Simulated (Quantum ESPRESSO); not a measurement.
# Which axis? Three views of ScSi

ScSi in the orthorhombic space group Cmcm, a = 3.947 Å, b = 9.826 Å and c = 3.634 Å. Cell and atoms were relaxed with PBEsol in Quantum ESPRESSO.

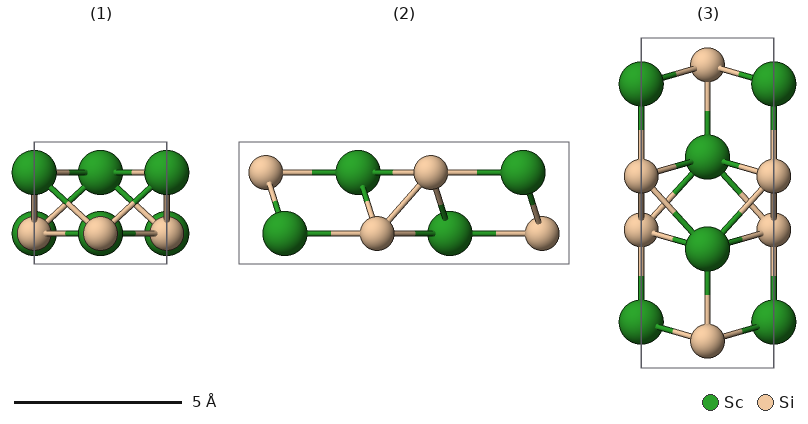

## Read from the plot

1. Panel (1) looks down which axis?
2. Panel (2) looks down which axis?
3. Panel (3) looks down which axis?

## Answers

1. Down b: its outline is spanned by a and c (3.95 by 3.63 Å), which the scale bar confirms.
2. Down a: its outline is spanned by b and c (9.83 by 3.63 Å), which the scale bar confirms.
3. Down c: its outline is spanned by a and b (3.95 by 9.83 Å), which the scale bar confirms.

Atoms that lie behind one another merge in such a view: the 12 balls drawn show at 8 places down a, 6 places down b and 12 places down c.

The structure is taken as given: this run doesn't tell whether it is the form that the compound takes at room conditions.

The run (Quantum ESPRESSO's pw.x, cell relaxation, PBEsol, ScSi, 4 atoms, k-mesh 8×8×8, cutoff 1061.2 eV) took 2.7 min on 8 MPI ranks of Arm Neoverse V2, shared host.

[This study's Quantum ESPRESSO runs used version 7.5.]
